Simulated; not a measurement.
## Single-point calculation of Al₁₆AuP₁₆ (part 1 of 2)

The run: single-point calculation of Al₁₆AuP₁₆ (slab, 33 atoms in the cell). Method and program: DFT PBE, scalar-relativistic, plane waves, PAW, spin-polarised.

The structure derives from a Materials Project entry. It belongs to a series of runs on one base structure; here: Au at a top P site. Figures and captions count atoms from 1; the log counts them from 0 in places.

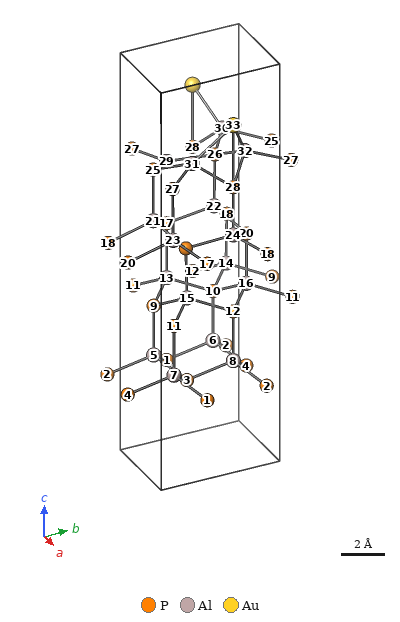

Figure 1. The structure (ball-and-stick view of the cell of the calculation, with the vacuum cut short, seen slightly off an axis; bonded neighbours outside the cell are drawn too; atoms are numbered from 1 in the order of the input). An atom can appear more than once, as a periodic image.

Input
```yaml
crystal:
  lattice:
    - [7.72696558, 0.0, 0.0]
    - [-3.86348278, 6.69174848, 0.0]
    - [0.0, 0.0, 28.9457204221]
  atoms:
    - { symbol: P, position: [0.1666666665, 0.3333333335, 0.2936530816], spin: 0.29 }
    - { symbol: P, position: [0.1666666666, 0.833333334, 0.2936530816], spin: 0.24 }
    - { symbol: P, position: [0.6666666661, 0.3333333331, 0.2936530816], spin: 0.24 }
    - { symbol: P, position: [0.6666666661, 0.8333333335, 0.2936530816], spin: 0.24 }
    - { symbol: Al, position: [0.333333333, 0.1666666665, 0.321068384] }
    - { symbol: Al, position: [0.3333333331, 0.666666667, 0.321068384] }
    - { symbol: Al, position: [0.8333333326, 0.1666666661, 0.321068384] }
    - { symbol: Al, position: [0.8333333326, 0.6666666666, 0.321068384] }
    - { symbol: P, position: [0.333333333, 0.1666666665, 0.403193336] }
    - { symbol: P, position: [0.3333333331, 0.666666667, 0.403193336] }
    - { symbol: P, position: [0.8333333326, 0.1666666661, 0.403193336] }
    - { symbol: P, position: [0.8333333326, 0.6666666666, 0.403193336] }
    - { symbol: Al, position: [0.1666666665, 0.3333333335, 0.4306086385] }
    - { symbol: Al, position: [0.1666666666, 0.833333334, 0.4306086385] }
    - { symbol: Al, position: [0.6666666661, 0.3333333331, 0.4306086385] }
    - { symbol: Al, position: [0.6666666661, 0.8333333335, 0.4306086385] }
    - { symbol: P, position: [0.1666666665, 0.3333333335, 0.5211633307] }
    - { symbol: P, position: [0.1752029834, 0.8376014924, 0.5131986546] }
    - { symbol: P, position: [0.6623985077, 0.3247970162, 0.5131986546] }
    - { symbol: P, position: [0.6623985077, 0.8376014919, 0.5131986546] }
    - { symbol: Al, position: [0.3374182625, 0.1625817371, 0.545288664] }
    - { symbol: Al, position: [0.3374182625, 0.6748365259, 0.545288664] }
    - { symbol: Al, position: [0.8251634737, 0.1625817366, 0.545288664] }
    - { symbol: Al, position: [0.8333333326, 0.6666666666, 0.53050335] }
    - { symbol: P, position: [0.3402799836, 0.1597200159, 0.6307060093] }
    - { symbol: P, position: [0.3402799836, 0.6805599682, 0.6307060093] }
    - { symbol: P, position: [0.8194400314, 0.1597200155, 0.6307060093] }
    - { symbol: P, position: [0.8333333326, 0.6666666666, 0.6100735545] }
    - { symbol: Al, position: [0.1666666665, 0.3333333335, 0.6244473119] }
    - { symbol: Al, position: [0.1299580464, 0.8149790239, 0.6539427035] }
    - { symbol: Al, position: [0.6850209762, 0.3700419533, 0.6539427035] }
    - { symbol: Al, position: [0.6850209762, 0.8149790234, 0.6539427035] }
    - { symbol: Au, position: [0.8333333326, 0.6666666666, 0.7133842338] }
basis:
  ecutwfc: 420.0
  fft_grid_basis: typed
kpoints:
  mp_grid: { grid: [9, 9, 1] }
hamiltonian:
  xc: pbe
  pseudopotentials: { kind: paw }
scf:
  occupations: { method: gaussian, width: 0.05 }
output:
  forces: true
  eigenvalues: true
  populations: true
  band_densities:
    - { e_range: [-2.0, -1.0] }
    - { e_range: [-1.0, -0.5] }
    - { e_range: [-0.5, -0.25] }
    - { e_range: [-0.25, 0.0] }
    - { e_range: [0.0, 0.25] }
    - { e_range: [0.25, 0.5] }
    - { e_range: [0.5, 1.0] }
    - { e_range: [1.0, 1.5] }
  band_residual_tolerance: 1.0e-05
  write_potential: true
  elf: true
  write_density: true
  volumetric_format: npy
efield:
  axis: 3
  dipole_correction: true
  ramp_width: 0.04
magnetization:
  spin_polarized: true
checkpoint:
  read: start.run
  write: ck
  compress: false
  write_wavefunctions: false
  write_every: 100000
```

Hardware: 4 threads of Arm Neoverse V1, 24 GiB of memory available, shared host.

Launched with:
```bash
dft run input.yaml --threads 4 --pin off --max-ram 8847MiB --backend cpu --events-out ev --progress --plain --runs-dir out
```

The program's output
```
Warning: checkpoint.read: spin seed differs: saved 6b0c5978d01d…, current d04a8abc4267…; the loaded state replaces the seed-built initial guess (but the starting_ns of a DFT+U solve that opens without the state's occupation matrices), so the run may converge into the producing seed's basin, or, where the symmetry group that follows from this deck's starting moments and starting_ns does not hold the saved magnetisation, lose that magnetisation at its first build. Where atoms have moved since the state was saved, this difference can also decide whether moments are moved with them. A self-consistent run of this deck without the state starts from its starting moments and, under a DFT+U term, its starting_ns
Engine: dft, aarch64-unknown-linux-gnu
Pseudopotentials: kind: paw
Pseudopotential: P, paw, valence charge 5, recommended cutoff 420 eV (normal), P.paw
Pseudopotential: Al, paw, valence charge 3, recommended cutoff 420 eV (normal), Al.paw
Pseudopotential: Au, paw, valence charge 19, recommended cutoff 420 eV (normal), Au.paw
Functional definition: PBE
  parameter kappa = 0.804
  parameter beta = 0.06672455060314922
  exchange = pbe_x(kappa = kappa, mu = beta*pi^2/3)
  correlation = pbe_c(beta = beta)
Crystal: 33 atoms, lattice volume = 1496.694 Å³
Basis set: ecut = 420 eV, 29179 PW (Γ), exchange–correlation on 108×108×400 points (8 copies of the dense FFT grid, shifted against one another)
Bands: 108, of which v1, the nominal top of the filled ones, is band 74 counted from 1 (73 counted from 0)
Symmetry: 6 space group operations
k-points: 12 of 81 (time reversal used)
Non-local potential: P, projectors of the file, l = 0: 2, l = 1: 2, l = 2: 2
Non-local potential: Al, projectors of the file, l = 0: 2, l = 1: 2, l = 2: 1
Non-local potential: Au, projectors of the file, l = 0: 3, l = 1: 2, l = 2: 2, l = 3: 1
PAW form: soft (Blöchl's): semilocal exchange-correlation on the pseudo side does not see the compensation charge
PAW one-centre angular grid: P, 110 points (default); XC on 64 Gauss nodes
PAW one-centre angular grid: Al, 110 points (default); XC on 64 Gauss nodes
PAW one-centre angular grid: Au, 590 points (default); XC on 64 Gauss nodes
Initial density: read from a saved state, or passed on in memory by an earlier SCF of this step, an earlier step, the calling program or the single point that the run made first
Stability of the state it starts from, as read at its close in the collinear treatment: not read negative (Ritz values of 1 − χ₀K, real part plus size of imaginary part, from 0.56 to 1.0, by its mixing steps under the symmetry group of the SCF that read it); its run was given moments
Starting moments: Σ|m| = 1.01 μB on 4 of 33 sites; this step starts from the density that it was given
Initial wavefunctions: pseudopotential atomic-orbital guess
Functional: x = pbe(κ = 0.804, μ = 0.2195149727645171), c = pbe(β = 0.06672455060314922)
iter 1 solved again at ethr=5.93e-6 eV; its pass at ethr=3.10e-3 eV (dr2=8.71e-3 eV) is discarded
SCF iter   1: F=—  HF=-33850.627648 eV  |F-HF|=—  |Δ(HF+E_count)|=         —  Δρ=2.68e-5 (↑1.81e-5 ↓2.68e-5)  dr2=2.11e-4  dr2_m=2.10e-6  M=0.980 μB ∫|m|=3.808 μB  β_m=1.20  ethr=5.93e-6  p=0.492 e·Å  D=5.95e-2 V/Å  ΔV_dip=-1.72 eV  dr2_dipole=1.14e-4  V_vac-E_F(+/−)=4.20/5.92 eV  ⟨swp⟩=7.5  Hψ=22843  notcnv=0  defer=1
efield: sawtooth ramp at fractional position 0.9800 (handed on by an earlier solve), width 0.0400; the density the first Hamiltonian is built on has a dipole p = 0.492 e·Å; the dipole correction subtracts the counter field D = 5.95e-2 V/Å, which shifts the + side's vacuum level by -1.72 eV against the − side's; the planar-averaged density in the ramp window peaks in size at 7.7e-7 e/Å³
preconditioner: auto → LDOS  [metal: Δε(μ)=0.005 eV  Ē_g=7.915 eV  σ=0.050 eV  W_gap=0.05  n_scr=160 (ndim 8)  ℏωp=11.3 eV  f_vac=0.489  D(μ)=25.13/eV (n_scr^D=124)]
spin=Collinear: LDOS preconditioning applied to the charge; magnetization (m = ρ↑ − ρ↓) channel mixes plain (no charge-response kernel on spin).
SCF iter   2: F=—  HF=-33850.627685 eV  |F-HF|=—  |Δ(HF+E_count)|=   3.72e-5  Δρ=2.70e-5 (↑1.34e-5 ↓2.70e-5)  dr2=5.27e-5  dr2_m=1.88e-6  M=0.980 μB ∫|m|=3.815 μB  β_m=0.52  ethr=1.44e-7  p=0.492 e·Å  D=5.95e-2 V/Å  ΔV_dip=-1.72 eV  dr2_dipole=6.67e-7  V_vac-E_F(+/−)=4.20/5.92 eV  ⟨swp⟩=2.1  Hψ=3669  notcnv=0
density mixer auto → msr1: a metal under ldos (density of states about μ 0.56 of a free-electron gas's, 160 screened modes)
SCF iter   3: F=—  HF=-33850.627394 eV  |F-HF|=—  |Δ(HF+E_count)|=   2.91e-4  Δρ=3.22e-5 (↑8.64e-6 ↓3.22e-5)  dr2=1.28e-4  dr2_m=2.73e-6  M=0.980 μB ∫|m|=3.820 μB  β_m=0.76  ethr=3.59e-8  p=0.492 e·Å  D=5.94e-2 V/Å  ΔV_dip=-1.72 eV  dr2_dipole=4.61e-5  V_vac-E_F(+/−)=4.20/5.92 eV  ⟨swp⟩=2.1  Hψ=3567  notcnv=0  recentre
SCF iter   4: F=—  HF=-33850.627394 eV  |F-HF|=—  |Δ(HF+E_count)|=   3.34e-7  Δρ=3.17e-5 (↑1.03e-5 ↓3.17e-5)  dr2=1.23e-4  dr2_m=2.13e-6  M=0.980 μB ∫|m|=3.820 μB  β_m=0.88  ethr=3.59e-8  p=0.491 e·Å  D=5.94e-2 V/Å  ΔV_dip=-1.72 eV  dr2_dipole=2.88e-5  V_vac-E_F(+/−)=4.20/5.92 eV  ⟨swp⟩=1.1  Hψ=2509  notcnv=0
SCF iter   5: F=—  HF=-33850.627395 eV  |F-HF|=—  |Δ(HF+E_count)|=   1.47e-6  Δρ=3.79e-5 (↑1.73e-5 ↓3.79e-5)  dr2=1.67e-4  dr2_m=1.81e-6  M=0.980 μB ∫|m|=3.816 μB  β_m=0.83  ethr=3.59e-8  p=0.491 e·Å  D=5.94e-2 V/Å  ΔV_dip=-1.72 eV  dr2_dipole=8.19e-8  V_vac-E_F(+/−)=4.20/5.91 eV  ⟨swp⟩=2.1  Hψ=3735  notcnv=0
SCF iter   6: F=—  HF=-33850.627390 eV  |F-HF|=—  |Δ(HF+E_count)|=   5.48e-6  Δρ=4.07e-5 (↑1.91e-5 ↓4.07e-5)  dr2=2.00e-4  dr2_m=2.03e-6  M=0.980 μB ∫|m|=3.816 μB  β_m=0.91  ethr=3.59e-8  p=0.491 e·Å  D=5.94e-2 V/Å  ΔV_dip=-1.72 eV  dr2_dipole=5.62e-7  V_vac-E_F(+/−)=4.20/5.91 eV  ⟨swp⟩=1.5  Hψ=2518  notcnv=0
SCF iter   7: F=—  HF=-33850.627386 eV  |F-HF|=—  |Δ(HF+E_count)|=   3.94e-6  Δρ=3.85e-5 (↑2.28e-5 ↓3.85e-5)  dr2=2.05e-4  dr2_m=1.12e-6  M=0.980 μB ∫|m|=3.817 μB  β_m=0.96  ethr=3.59e-8  p=0.491 e·Å  D=5.94e-2 V/Å  ΔV_dip=-1.72 eV  dr2_dipole=3.15e-6  V_vac-E_F(+/−)=4.20/5.91 eV  ⟨swp⟩=1.6  Hψ=2792  notcnv=0
SCF iter   8: F=—  HF=-33850.627382 eV  |F-HF|=—  |Δ(HF+E_count)|=   4.07e-6  Δρ=3.77e-5 (↑2.02e-5 ↓3.77e-5)  dr2=3.36e-4  dr2_m=7.96e-6  M=0.980 μB ∫|m|=3.826 μB  β_m=0.85  ethr=3.59e-8  p=0.492 e·Å  D=5.95e-2 V/Å  ΔV_dip=-1.72 eV  dr2_dipole=2.43e-4  V_vac-E_F(+/−)=4.19/5.92 eV  ⟨swp⟩=2.0  Hψ=3614  notcnv=0  recentre
SCF iter   9: F=—  HF=-33850.627389 eV  |F-HF|=—  |Δ(HF+E_count)|=   7.51e-6  Δρ=3.69e-5 (↑1.06e-5 ↓3.69e-5)  dr2=1.30e-4  dr2_m=6.64e-6  M=0.980 μB ∫|m|=3.821 μB  β_m=0.82  ethr=3.59e-8  p=0.491 e·Å  D=5.94e-2 V/Å  ΔV_dip=-1.72 eV  dr2_dipole=5.84e-5  V_vac-E_F(+/−)=4.20/5.92 eV  ⟨swp⟩=2.0  Hψ=4118  notcnv=0
SCF iter  10: F=—  HF=-33850.627392 eV  |F-HF|=—  |Δ(HF+E_count)|=   2.52e-6  Δρ=1.96e-5 (↑3.38e-6 ↓1.96e-5)  dr2=2.89e-5  dr2_m=1.61e-6  M=0.980 μB ∫|m|=3.819 μB  β_m=0.91  ethr=3.59e-8  p=0.491 e·Å  D=5.94e-2 V/Å  ΔV_dip=-1.72 eV  dr2_dipole=9.98e-6  V_vac-E_F(+/−)=4.20/5.91 eV  ⟨swp⟩=2.2  Hψ=4122  notcnv=0
SCF iter  11: F=—  HF=-33850.627392 eV  |F-HF|=—  |Δ(HF+E_count)|=   1.04e-7  Δρ=4.43e-6 (↑1.61e-6 ↓4.43e-6)  dr2=1.62e-6  dr2_m=6.34e-8  M=0.980 μB ∫|m|=3.817 μB  β_m=0.84  ethr=1.96e-8  p=0.491 e·Å  D=5.93e-2 V/Å  ΔV_dip=-1.72 eV  dr2_dipole=3.01e-7  V_vac-E_F(+/−)=4.20/5.91 eV  ⟨swp⟩=1.8  Hψ=3542  notcnv=0
SCF iter  12: F=—  HF=-33850.627392 eV  |F-HF|=—  |Δ(HF+E_count)|=   2.86e-8  Δρ=1.55e-6 (↑1.12e-6 ↓1.55e-6)  dr2=6.41e-7  dr2_m=3.21e-9  M=0.980 μB ∫|m|=3.817 μB  β_m=0.72  ethr=1.10e-9  p=0.491 e·Å  D=5.93e-2 V/Å  ΔV_dip=-1.72 eV  dr2_dipole=2.55e-7  V_vac-E_F(+/−)=4.20/5.91 eV  ⟨swp⟩=2.2  Hψ=4081  notcnv=0
SCF iter  13: F=—  HF=-33850.627392 eV  |F-HF|=—  |Δ(HF+E_count)|=   5.87e-9  Δρ=1.56e-6 (↑7.64e-7 ↓1.56e-6)  dr2=3.46e-7  dr2_m=5.21e-9  M=0.980 μB ∫|m|=3.817 μB  β_m=0.86  ethr=4.36e-10  p=0.491 e·Å  D=5.93e-2 V/Å  ΔV_dip=-1.72 eV  dr2_dipole=8.52e-8  V_vac-E_F(+/−)=4.20/5.91 eV  ⟨swp⟩=2.1  Hψ=3368  notcnv=0
SCF iter  14: F=—  HF=-33850.627392 eV  |F-HF|=—  |Δ(HF+E_count)|=   2.59e-8  Δρ=1.15e-6 (↑6.11e-7 ↓1.15e-6)  dr2=1.91e-7  dr2_m=2.47e-9  M=0.980 μB ∫|m|=3.817 μB  β_m=0.82  ethr=2.35e-10  p=0.491 e·Å  D=5.93e-2 V/Å  ΔV_dip=-1.72 eV  dr2_dipole=1.68e-8  V_vac-E_F(+/−)=4.20/5.91 eV  ⟨swp⟩=1.6  Hψ=2577  notcnv=0
SCF iter  15: F=—  HF=-33850.627392 eV  |F-HF|=—  |Δ(HF+E_count)|=   9.60e-9  Δρ=5.16e-7 (↑2.90e-7 ↓5.16e-7)  dr2=4.27e-8  dr2_m=1.10e-9  M=0.980 μB ∫|m|=3.817 μB  β_m=0.76  ethr=6.80e-11  p=0.491 e·Å  D=5.93e-2 V/Å  ΔV_dip=-1.72 eV  dr2_dipole=7.11e-9  V_vac-E_F(+/−)=4.20/5.91 eV  ⟨swp⟩=25.8  Hψ=25871  notcnv=0
SCF iter  16: F=—  HF=-33850.627392 eV  |F-HF|=—  |Δ(HF+E_count)|=  6.33e-10  Δρ=6.30e-7 (↑1.92e-7 ↓6.30e-7)  dr2=3.45e-8  dr2_m=1.48e-9  M=0.980 μB ∫|m|=3.817 μB  β_m=0.88  ethr=2.91e-11  p=0.491 e·Å  D=5.93e-2 V/Å  ΔV_dip=-1.72 eV  dr2_dipole=2.86e-9  V_vac-E_F(+/−)=4.20/5.91 eV  ⟨swp⟩=14.8  Hψ=17925  notcnv=0
SCF iter  17: F=-33850.627392 eV  HF=-33850.627392 eV  |F-HF|=1.49e-9  |Δ(HF+E_count)|=   1.03e-9  Δρ=1.67e-7 (↑1.67e-7 ↓1.57e-7)  dr2=7.58e-9  dr2_m=3.29e-11  M=0.980 μB ∫|m|=3.817 μB  ethr=2.35e-11  p=0.491 e·Å  D=5.93e-2 V/Å  ΔV_dip=-1.72 eV  dr2_dipole=2.09e-10  V_vac-E_F(+/−)=4.20/5.91 eV  ⟨swp⟩=15.2  Hψ=17727  notcnv=0
SCF 1 converged in 17 iterations: F = -33850.627392 eV  dr2 = 7.58e-9
  greatest PAW one-centre occupation: 1.000 electrons in one spin orbital (limit 2), on the Au atom at site 32 (counted from 0), in its partial waves of l = 0
```

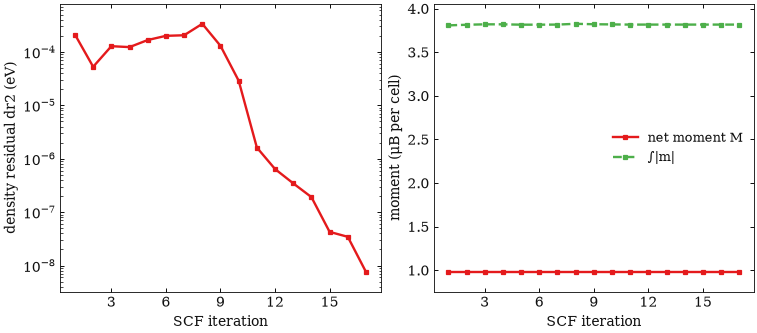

Figure 2. Convergence of the self-consistent field: density residual dr2 and magnetic moment against the SCF iteration. The residual comes down, with one marked jump up, by a factor of about 2.5, at step 3. The net moment stays at 1.0 μB per cell.

```
WARN: The output density's exchange-correlation potential varies sharply where the density is thin. Do not read a vacuum level from v_tot or v_xc, or from such a field of the output density. On a cell that repeats whose density bears no net charge and no dipole along the vacuum's axis use v_es (v_loc + v_h of the components); under efield.dipole_correction with no amplitude use v_es + v_field, which holds any external_charges[].barrier, or the levels of the report's work_function block, which leave it out; under a non-zero efield.amplitude the vacuum is tilted and has no level; on a cell that repeats and bears such a dipole with no correction it is tilted too, and efield.dipole_correction with no amplitude gives each side of its ramp a level where efield: is served; in a cell that repeats whose density bears a net charge (total_charge, or a fill off its count) it is curved and has none; of a slab under crystal.periodic whose density bears no net charge use v_es, which has a level on each side, short of where the two are joined; of another it falls or rises all the way out and has none; of a slab beside external_charges read slab_vacuum_level instead, which it has where they leave it neutral. The grid or the basis barely resolves most such structure, and the values can differ between equally converged runs; as a rule a tighter scf.convergence.dr2_threshold does not remove it. Where the density itself ripples (under the LDA too) a higher basis.ecutwfc lessens it. The files hold the spikes' plane waves up to the density's cutoff. Files: v_tot_of_output_density and the like, and their columns of v_z.tsv (output.write_potential); v_xc_of_output_density and the like, and their columns of v_comp_z.tsv (output.write_potential_components). Measured: with its Gaussian average of σ = 0.25 Å subtracted twice, the exchange-correlation potential is over 0.1 eV at 622 of the grid points where the equally averaged density (valence and model cores) is under 1e-3 e/Å³, and 0.292 eV at the most among them, at an averaged density of 8.7e-4 e/Å³. The input density's (outcome.potential() and, of a run that writes arrays, v_tot and v_xc) is over 0.1 eV, so measured, at 491 points of its own thin density, 0.291 eV at the most. See output.write_potential in the manual, Limitations
SCF converged after 17 iterations
Magnetization: 0.9798 μB (73.9899 up, 73.0101 down)
Absolute magnetization: 3.8297 μB (∫|ρ↑−ρ↓|, with the PAW one-centre terms)
Spin contamination: 1.2768 ħ² per cell (⟨S²⟩ above its minimum at these occupations)
Per-site moments (μB) at R_I (Å): [(0.26029118536324597, 0.9766089191965335), (0.21700196715374143, 0.9766089176361317), (0.21700196715374082, 0.9766089176361311), (0.21700196715374126, 0.9766089176361311), (0.010394780417010783, 0.9766089176361311), (0.010394780417010903, 0.9766089176361311), (0.010394780417010769, 0.9766089176361314), (0.010098722751031951, 0.9766089191965331), (0.03584071612428604, 0.9766089180363418), (0.035840716124285965, 0.9766089180363415), (0.035840716124286104, 0.9766089180363419), (0.027211104211593767, 0.9766089195967437), (0.0012934112814525353, 0.9766089195967441), (0.004008399388224213, 0.9766089180363421), (0.004008399388224191, 0.9766089180363418), (0.004008399388224275, 0.9766089180363415), (-0.0011320489987737858, 0.9856973366506613), (0.0018166692421623918, 0.9660337066462046), (0.0018166692421623964, 0.966033706646204), (0.0018166692421623368, 0.966033706646204), (-0.0062893298616736575, 0.9754609447962203), (-0.006289329861673653, 0.9754609447962208), (-0.006289329861673632, 0.9754609447962204), (0.0013647869692577808, 0.9500769685218587), (-0.018428349454322007, 0.9613745764495091), (-0.018428349454322094, 0.9613745764495095), (-0.018428349454322108, 0.9613745764495095), (-0.016305487505960906, 0.9500769685218587), (-0.002134792042231502, 0.9613745764495091), (-0.06749723858873101, 0.9719984668150049), (-0.06749723858873122, 0.9719984668150049), (-0.0674972385887311, 0.9719984668150045), (-0.08836726883350259, 1.0835776834665984)]
Free energy (F): -33850.627392 eV
Harris-Foulkes:  -33850.627392 eV  (|F-HF|=1.49e-9)
Internal energy: -33850.596036 eV  (E = F + TS)
E sigma→0 (E₀):  -33850.611714 eV
Entropy (-TS):   -0.031356 eV (-0.950 meV/atom)
Fermi energy:    -0.017339 eV
Dipole field:    D = 0.059340 V/Å  (p = 0.490818 e·Å, saw-weighted, corrected)
Work function:   Φ+ = 4.1962 eV   Φ− = 5.9138 eV
Levels:          The Fermi level and band energies are counted from a zero that moves with the ramp; work functions are not
```

Run time: the run behind this (33 atoms in its input) took 6.5 min of wall time on 4 threads of Arm Neoverse V1. The machine was shared, so the time is rough. The program was a development build.
